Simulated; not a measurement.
# C2H10B2: molecular dynamics

The run: molecular dynamics of C2H10B2 (BMe2(k2-BH4)). Method and program: RKS revPBE-d3bj/6-31G*.

The geometry comes from this level: PBE0-D4/def2-SVP. Figures and captions count atoms from 1; the log counts them from 0 in places.

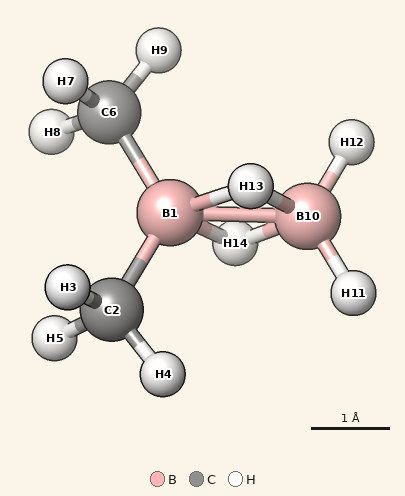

Figure 1. The structure as given in the input (ball-and-stick view, seen at a tilt; atoms are numbered from 1 in the order of the input).

## Input file
```yaml
crystal:
  periodic: [false, false, false]
  atoms:
    - {symbol: B, position_ang: [0.042633, -0.037170, 0.030066]}
    - {symbol: C, position_ang: [-0.233981, -0.484773, 1.521906]}
    - {symbol: H, position_ang: [-0.238175, -1.585413, 1.592379]}
    - {symbol: H, position_ang: [-1.181981, -0.112167, 1.935717]}
    - {symbol: H, position_ang: [0.584090, -0.141612, 2.177277]}
    - {symbol: C, position_ang: [1.355541, -0.484741, -0.730466]}
    - {symbol: H, position_ang: [1.416907, -1.585468, -0.763430]}
    - {symbol: H, position_ang: [2.247434, -0.147331, -0.176275]}
    - {symbol: H, position_ang: [1.430417, -0.107506, -1.760449]}
    - {symbol: B, position_ang: [-1.152693, 0.996098, -0.813390]}
    - {symbol: H, position_ang: [-2.151505, 1.333858, -0.228438]}
    - {symbol: H, position_ang: [-0.936082, 1.334592, -1.950218]}
    - {symbol: H, position_ang: [-1.057873, -0.298016, -0.746990]}
    - {symbol: H, position_ang: [-0.124732, 1.319659, -0.087701]}
basis:
  gaussian: {orbitals: "6-31G*"}
hamiltonian: {xc: {name: revPBE}, dispersion: d3bj}
md: {timestep: 1 fs, n_steps: 15, ensemble: nvt_langevin, temperature: 1500, initial_velocities: maxwell_boltzmann, friction: 0.01, seed: 246}
scf: {omitted_lower_state_checks: [starts]}
```

Run on 4 threads of AMD EPYC, 31 GiB of memory available, shared host.

Launched with:
```bash
dft run in.yaml --threads 4 --pin off --events-out ev --progress --plain --max-ram 3916MiB
```

## The program's output
```
Functional definition: revPBE
  name "revPBE"
  cite "Zhang & Yang, Phys. Rev. Lett. 80, 890 (1998) doi:10.1103/PhysRevLett.80.890"
  cite "Perdew, Burke & Ernzerhof, Phys. Rev. Lett. 77, 3865 (1996) doi:10.1103/PhysRevLett.77.3865"
  parameter kappa = 1.245
  parameter beta = 0.06672455060314922
  exchange = pbe_x(kappa = kappa, mu = beta*pi^2/3)
  correlation = pbe_c(beta = beta)
these checks for a lower state are left out or cut short: starts
1072 factors; their error is unknown
mean field evaluation 1: about -3579.6011 eV, gradient 6.1e1 eV
mean field evaluation 2: about -3572.3202 eV, gradient 7.7e1 eV
mean field evaluation 4: about -3588.6944 eV, gradient 3.4e0 eV
mean field evaluation 8: about -3588.7374 eV, gradient 8.5e-2 eV
mean field evaluation 16: about -3588.6646 eV, gradient 6.4e-5 eV
mean field -3588.66461068 eV, -131.8809919584 hartree, gradient 6.4e-5 eV, S^2 0.000000; 0 other end points of the search recorded, 0 dependent functions left out
the calculation of the forces begins
reference -3588.66464153 eV, -131.8809930921 hartree; 16, 16 occupied and 64, 64 virtual orbitals, 1072 factors
md step     0: t =     0.00 fs  T =  1392.9 K  F+E_penalty+E_count = -3589.30920819 eV  E_kin = 2.520570 eV  (24 SCF iters)
these checks for a lower state are left out or cut short: starts, cluster_reference, orbital_swaps, neighbouring_geometries, increment
1072 factors; their error is unknown
mean field -3588.46330296 eV, -131.8735940361 hartree, gradient 9.8e-6 eV, S^2 0.000000; 0 other end points of the search recorded, 0 dependent functions left out
[... from here on the field's lines of each further geometry are left out, up to the last ...]
md step     1: t =     1.00 fs  T =  1270.8 K  F+E_penalty+E_count = -3589.10842447 eV  E_kin = 2.299743 eV  (28 SCF iters, 5 dispersion substeps)
md step     2: t =     2.00 fs  T =  1042.7 K  F+E_penalty+E_count = -3588.70787848 eV  E_kin = 1.886977 eV  (28 SCF iters, 5 dispersion substeps)
md step     3: t =     3.00 fs  T =   925.0 K  F+E_penalty+E_count = -3588.40172041 eV  E_kin = 1.673984 eV  (28 SCF iters, 5 dispersion substeps)
md step     4: t =     4.00 fs  T =   924.8 K  F+E_penalty+E_count = -3588.22621964 eV  E_kin = 1.673534 eV  (28 SCF iters, 5 dispersion substeps)
md step     5: t =     5.00 fs  T =   787.7 K  F+E_penalty+E_count = -3588.08771024 eV  E_kin = 1.425459 eV  (28 SCF iters, 5 dispersion substeps)
md step     6: t =     6.00 fs  T =   731.3 K  F+E_penalty+E_count = -3587.95283443 eV  E_kin = 1.323445 eV  (28 SCF iters, 5 dispersion substeps)
md step     7: t =     7.00 fs  T =   658.6 K  F+E_penalty+E_count = -3587.78678978 eV  E_kin = 1.191804 eV  (28 SCF iters, 5 dispersion substeps)
md step     8: t =     8.00 fs  T =   599.6 K  F+E_penalty+E_count = -3587.56947965 eV  E_kin = 1.085020 eV  (28 SCF iters, 5 dispersion substeps)
md step     9: t =     9.00 fs  T =   595.7 K  F+E_penalty+E_count = -3587.46994072 eV  E_kin = 1.077913 eV  (28 SCF iters, 5 dispersion substeps)
md step    10: t =    10.00 fs  T =   751.5 K  F+E_penalty+E_count = -3587.79200107 eV  E_kin = 1.360003 eV  (28 SCF iters, 5 dispersion substeps)
md step    11: t =    11.00 fs  T =   993.1 K  F+E_penalty+E_count = -3588.19153735 eV  E_kin = 1.797195 eV  (28 SCF iters, 5 dispersion substeps)
md step    12: t =    12.00 fs  T =  1021.7 K  F+E_penalty+E_count = -3588.25705476 eV  E_kin = 1.848823 eV  (28 SCF iters, 5 dispersion substeps)
md step    13: t =    13.00 fs  T =   872.5 K  F+E_penalty+E_count = -3588.06242367 eV  E_kin = 1.578826 eV  (28 SCF iters, 5 dispersion substeps)
md step    14: t =    14.00 fs  T =   815.9 K  F+E_penalty+E_count = -3587.89241260 eV  E_kin = 1.476562 eV  (28 SCF iters, 5 dispersion substeps)
the calculation of the forces begins
reference -3587.25722060 eV, -131.8292713269 hartree; 16, 16 occupied and 64, 64 virtual orbitals, 1072 factors
these checks for a lower state are left out or cut short: starts
1072 factors; their error is unknown
mean field -3587.25718813 eV, -131.8292701335 hartree, gradient 1.4e-5 eV, S^2 0.000000; 0 other end points of the search recorded, 0 dependent functions left out
the calculation of the forces begins
reference -3587.25722060 eV, -131.8292713269 hartree; 16, 16 occupied and 64, 64 virtual orbitals, 1072 factors
md step    15: t =    15.00 fs  T =   886.6 K  F+E_penalty+E_count = -3587.90923204 eV  E_kin = 1.604372 eV  (11 SCF iters, 5 dispersion substeps)
```

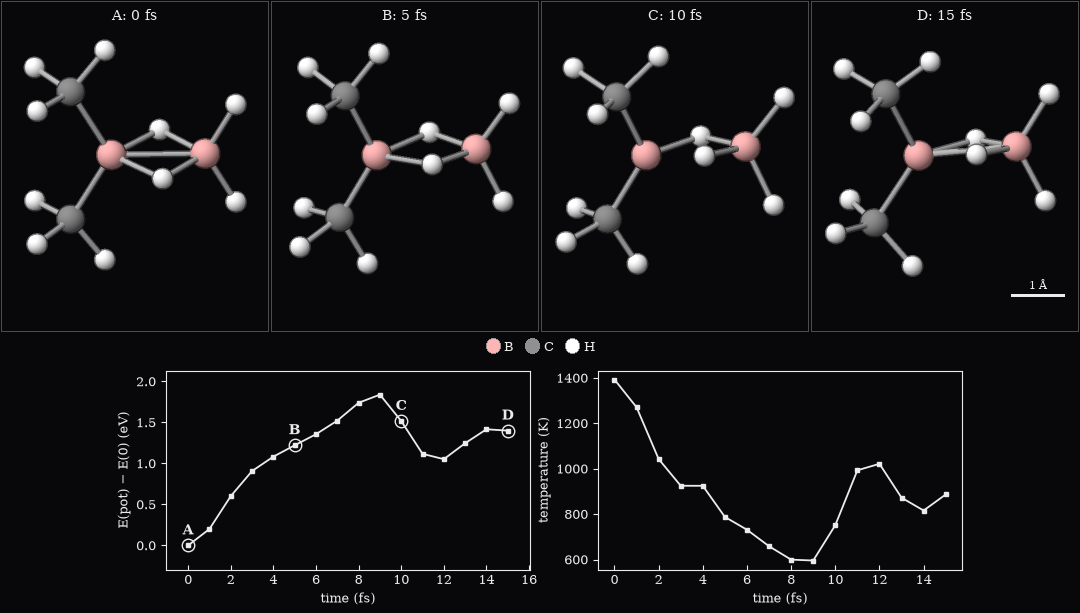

Figure 2. Frames of the molecular dynamics (ball-and-stick, seen at a tilt) above the curves, on which the letters mark them. The trajectory kept here has 16 frames over 15 fs. The temperature starts at 1393 K, ranges from 596 to 1393 K and averages 817 K over the second half. The potential energy ends 1.400 eV above its first value. After an unweighted best fit of the last frame on the first, the root-mean-square displacement is 0.28 Å.

```
Total energy: -3587.90926452 eV, -131.8532334987 hartree
Atom 0 at     0.098787     0.098969     0.122800 Å, force    -0.651017    -0.786099    -0.697143 eV/Å
Atom 1 at    -0.099403    -0.420779     1.653512 Å, force     0.408071     0.616231    -1.876473 eV/Å
Atom 2 at     0.227485    -1.514539     1.598870 Å, force    -0.274711     1.218844     0.675856 eV/Å
Atom 3 at    -1.172980    -0.288867     1.904077 Å, force     0.489817    -0.137633     0.607420 eV/Å
Atom 4 at     0.625358     0.281576     2.208600 Å, force    -0.967690    -1.194863    -0.062519 eV/Å
Atom 5 at     1.274474    -0.356652    -0.817077 Å, force    -1.758128    -3.283227     0.848813 eV/Å
Atom 6 at     1.179603    -1.595787    -0.905826 Å, force     0.097990     2.945659    -0.139795 eV/Å
Atom 7 at     2.219827    -0.195794    -0.435073 Å, force     2.692225     0.532106     0.775060 eV/Å
Atom 8 at     1.051469     0.160780    -1.711991 Å, force     0.633511     0.183084    -1.795340 eV/Å
Atom 9 at    -1.170206     0.916171    -1.005568 Å, force    -0.852289    -0.293200     0.352402 eV/Å
Atom 10 at    -2.247251     0.937720    -0.488983 Å, force    -0.411136     0.301512    -0.008986 eV/Å
Atom 11 at    -0.972225     1.425257    -2.084068 Å, force     0.249539     0.098824     0.202629 eV/Å
Atom 12 at    -0.797586    -0.256490    -1.144336 Å, force    -0.322700    -0.355805     0.827769 eV/Å
Atom 13 at    -0.424163     1.381597    -0.079894 Å, force     0.666519     0.154567     0.290308 eV/Å
Dipole moment:     0.260916    -0.118292     0.195740 e Å
Checks for a lower state left out: starts
```

## Trajectory as extended XYZ (Å, eV, eV/Å), 7 of the 16 frames kept, from step=0 to step=15
```
14
Properties=species:S:1:pos:R:3:forces:R:3 step=0 time_fs=0.0 energy=-3589.30921 temperature=1392.9
B     0.0426   -0.0372    0.0301   -0.0732   0.0632  -0.0518
C    -0.2340   -0.4848    1.5219   -0.0256  -0.0377   0.1307
H    -0.2382   -1.5854    1.5924   -0.0076  -0.1016   0.0197
H    -1.1820   -0.1122    1.9357   -0.0936   0.0318   0.0540
H     0.5841   -0.1416    2.1773    0.0675   0.0290   0.0729
C     1.3555   -0.4847   -0.7305    0.1144  -0.0379  -0.0680
H     1.4169   -1.5855   -0.7634    0.0160  -0.1014  -0.0139
H     2.2474   -0.1473   -0.1763    0.0914   0.0290   0.0394
H     1.4304   -0.1075   -1.7604    0.0196   0.0321  -0.1062
B    -1.1527    0.9961   -0.8134   -0.1402   0.1209  -0.0990
H    -2.1515    1.3339   -0.2284    0.0315  -0.0129  -0.0133
H    -0.9361    1.3346   -1.9502   -0.0020  -0.0130   0.0341
H    -1.0579   -0.2980   -0.7470    0.0279   0.0459   0.0198
H    -0.1247    1.3197   -0.0877   -0.0260  -0.0474  -0.0183
14
Properties=species:S:1:pos:R:3:forces:R:3 step=2 time_fs=2.0 energy=-3588.70788 temperature=1042.7
B     0.0691   -0.0442    0.0676   -1.2833   0.9424  -1.1594
C    -0.2034   -0.4835    1.5110   -0.9455  -0.1166   2.6014
H    -0.1865   -1.5759    1.6820    0.0545  -0.0846  -0.3476
H    -1.1526   -0.1333    2.0107    0.3128  -0.1352  -0.7271
H     0.5529   -0.1142    2.2376    0.2899   0.0493  -0.3814
C     1.3116   -0.4500   -0.7248   -1.0013  -4.4193  -0.7791
H     1.3625   -1.6724   -0.8387   -0.0128   2.5705   0.5047
H     2.1624   -0.1394   -0.2464    2.8206   0.6389   1.5935
H     1.3747   -0.1084   -1.7150   -0.1109   0.7937  -1.8680
B    -1.1509    0.9820   -0.8534    0.4802  -0.3409   0.9777
H    -2.1379    1.2436   -0.2804   -0.7407   0.2518   0.4073
H    -0.9791    1.3256   -1.9552    0.3553   0.2867  -0.8420
H    -0.9802   -0.2841   -0.8152   -0.0981  -0.2738   0.2100
H    -0.1479    1.3346   -0.0674   -0.1209  -0.1628  -0.1899
14
Properties=species:S:1:pos:R:3:forces:R:3 step=5 time_fs=5.0 energy=-3588.08771 temperature=787.7
B     0.1065   -0.0401    0.1085   -3.1167   1.9235  -1.8856
C    -0.1696   -0.4764    1.5034   -0.6485  -0.7827   5.6049
H    -0.1071   -1.5550    1.8017    0.1860   0.0936  -0.9624
H    -1.1026   -0.1975    2.0664   -0.0969   0.1960  -1.0927
H     0.5402   -0.0736    2.3208   -0.0275  -0.0503  -1.3724
C     1.2441   -0.4234   -0.7202    4.1229  -3.2567  -2.7664
H     1.2559   -1.6304   -0.9353    0.2681   2.4013   1.0112
H     2.1978   -0.0854   -0.2613    0.1554  -0.6529   0.0628
H     1.3142   -0.0643   -1.7637   -0.4012   0.3969   0.1491
B    -1.1441    0.9677   -0.9055    0.2063  -0.7896   1.5055
H    -2.1647    1.1058   -0.3351   -0.6416   0.3278   0.3263
H    -1.0262    1.3115   -2.0166    0.5329   0.4414  -0.7142
H    -0.8710   -0.2820   -0.9320   -0.3498  -0.1574   0.5313
H    -0.1845    1.3420   -0.0398   -0.1894  -0.0909  -0.3975
14
Properties=species:S:1:pos:R:3:forces:R:3 step=8 time_fs=8.0 energy=-3587.56948 temperature=599.6
B     0.1247   -0.0130    0.1306   -3.4022   1.8425  -1.6448
C    -0.1441   -0.4621    1.5243   -0.2454  -0.8561   4.5448
H    -0.0118   -1.5194    1.8361    0.1915  -0.2630  -0.9707
H    -1.0797   -0.2422    2.0433   -0.8882   0.4026  -0.5797
H     0.5252   -0.0270    2.3260    0.2833   0.2739  -0.9558
C     1.2070   -0.4177   -0.7353    6.4886   3.5567  -2.4311
H     1.1805   -1.4149   -0.9511    0.4048  -3.5495  -0.0904
H     2.2758   -0.0736   -0.2320   -1.9791  -1.2278  -1.1699
H     1.2200    0.0251   -1.8186   -0.0335  -0.1753   1.7542
B    -1.1346    0.9559   -0.9344   -1.3159  -0.7300   0.4601
H    -2.2371    1.0012   -0.3659    0.5935   0.3461  -0.2740
H    -1.0665    1.3167   -2.1239    0.5128   0.1221   0.9641
H    -0.8159   -0.2814   -1.0449   -0.5167   0.0955   0.8193
H    -0.2363    1.3389   -0.0240   -0.0935   0.1621  -0.4261
14
Properties=species:S:1:pos:R:3:forces:R:3 step=10 time_fs=10.0 energy=-3587.79200 temperature=751.5
B     0.1245    0.0177    0.1368   -2.7464   1.0652  -1.5030
C    -0.1296   -0.4495    1.5568   -0.2126  -0.5274   1.9975
H     0.0662   -1.5001    1.7984    0.1582  -0.5174  -0.6023
H    -1.0952   -0.2679    1.9987   -1.0868   0.3310  -0.0560
H     0.5278    0.0260    2.2926    0.5815   0.5711  -0.0488
C     1.2127   -0.4035   -0.7563    4.9697   4.2755  -1.4480
H     1.1530   -1.3932   -0.9434    0.2411  -4.0976  -0.3339
H     2.2516   -0.0995   -0.2687   -1.3771  -0.9109  -1.0539
H     1.1393    0.0664   -1.8068    0.4388  -0.2746   1.3606
B    -1.1323    0.9473   -0.9532   -1.8472  -0.7192  -0.0369
H    -2.2591    0.9503   -0.3858    0.8754   0.4237  -0.4493
H    -1.0644    1.3418   -2.1669    0.4530  -0.0379   1.5054
H    -0.7976   -0.2759   -1.1043   -0.5368   0.1622   0.9502
H    -0.2797    1.3435   -0.0320    0.0891   0.2562  -0.2815
14
Properties=species:S:1:pos:R:3:forces:R:3 step=12 time_fs=12.0 energy=-3588.25706 temperature=1021.7
B     0.1157    0.0498    0.1377   -1.8410   0.1157  -1.4044
C    -0.1165   -0.4384    1.5975   -0.5432  -0.6260  -0.5446
H     0.1438   -1.5044    1.7244   -0.0034  -0.0003  -0.1577
H    -1.1315   -0.2887    1.9427   -0.5956   0.1423   0.3568
H     0.5548    0.1010    2.2355    0.6845   0.6742   0.8145
C     1.2381   -0.3789   -0.7805    0.6038  -1.6045  -1.1797
H     1.1482   -1.5204   -0.9405    0.3315   1.3177   0.2475
H     2.1785   -0.1445   -0.3416    1.6381   0.0225   0.2139
H     1.0859    0.1048   -1.7569    0.6765  -0.0799  -0.1095
B    -1.1424    0.9374   -0.9757   -1.8042  -0.5280  -0.0130
H    -2.2642    0.9304   -0.4123    0.7305   0.4182  -0.4723
H    -1.0328    1.3813   -2.1598    0.3187  -0.0930   1.3588
H    -0.7884   -0.2606   -1.1441   -0.4990  -0.0073   0.9658
H    -0.3318    1.3566   -0.0491    0.3030   0.2485  -0.0760
14
Properties=species:S:1:pos:R:3:forces:R:3 step=15 time_fs=15.0 energy=-3587.90923 temperature=886.6
B     0.0988    0.0990    0.1228   -0.6510  -0.7861  -0.6971
C    -0.0994   -0.4208    1.6535    0.4081   0.6162  -1.8765
H     0.2275   -1.5145    1.5989   -0.2747   1.2188   0.6759
H    -1.1730   -0.2889    1.9041    0.4898  -0.1376   0.6074
H     0.6254    0.2816    2.2086   -0.9677  -1.1949  -0.0625
C     1.2745   -0.3567   -0.8171   -1.7581  -3.2832   0.8488
H     1.1796   -1.5958   -0.9058    0.0980   2.9457  -0.1398
H     2.2198   -0.1958   -0.4351    2.6922   0.5321   0.7751
H     1.0515    0.1608   -1.7120    0.6335   0.1831  -1.7953
B    -1.1702    0.9162   -1.0056   -0.8523  -0.2932   0.3524
H    -2.2473    0.9377   -0.4890   -0.4111   0.3015  -0.0090
H    -0.9722    1.4253   -2.0841    0.2495   0.0988   0.2026
H    -0.7976   -0.2565   -1.1443   -0.3227  -0.3558   0.8278
H    -0.4242    1.3816   -0.0799    0.6665   0.1546   0.2903
```

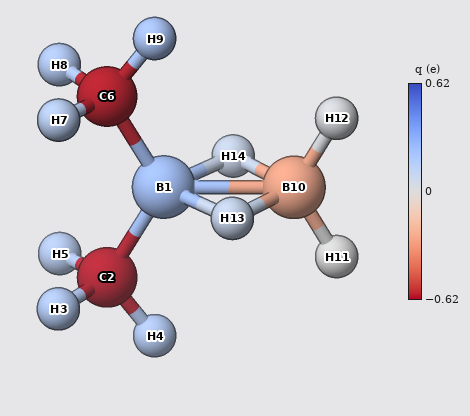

Figure 3. Mulliken charges, as the colour of each atom (ball-and-stick view, seen at a tilt; atoms are numbered from 1 in the order of the input). By element: B −0.27 to +0.23, C −0.59 and H 0.00 to +0.20 e.

## Results in brief

```json
{"quantity": "outcome", "value": "finished"}
{"quantity": "mean temperature over the second half", "value": "817 K"}
{"quantity": "trajectory", "value": "15 steps, 15 fs"}
{"quantity": "ensemble", "value": "nvt_langevin"}
{"quantity": "temperature in the input", "value": "1500 K"}
{"quantity": "time step", "value": "1 fs"}
{"quantity": "potential energy (last step)", "value": "−3587.9093 eV"}
{"quantity": "mean-field energy (last step)", "value": "−3587.2572 eV"}
{"quantity": "dispersion energy (last step)", "value": "−0.6520 eV"}
{"quantity": "SCF solution under orbital rotations (last step)", "value": "stable"}
{"quantity": "largest force (length of the vector) (last step)", "value": "3.820 eV/Å"}
{"quantity": "dipole moment (last step)", "value": "1.67 D"}
{"quantity": "wall time", "value": "15 s (CPU time 51 s)"}
{"quantity": "peak memory", "value": "0.14 GiB"}
```

## Notes

So short a trajectory is not equilibrated. The logged temperature at the start can lie below the typed one, since it is counted over all degrees of freedom. The temperature stays far from the 1500 K of the thermostat over the second half: the run isn't equilibrated.
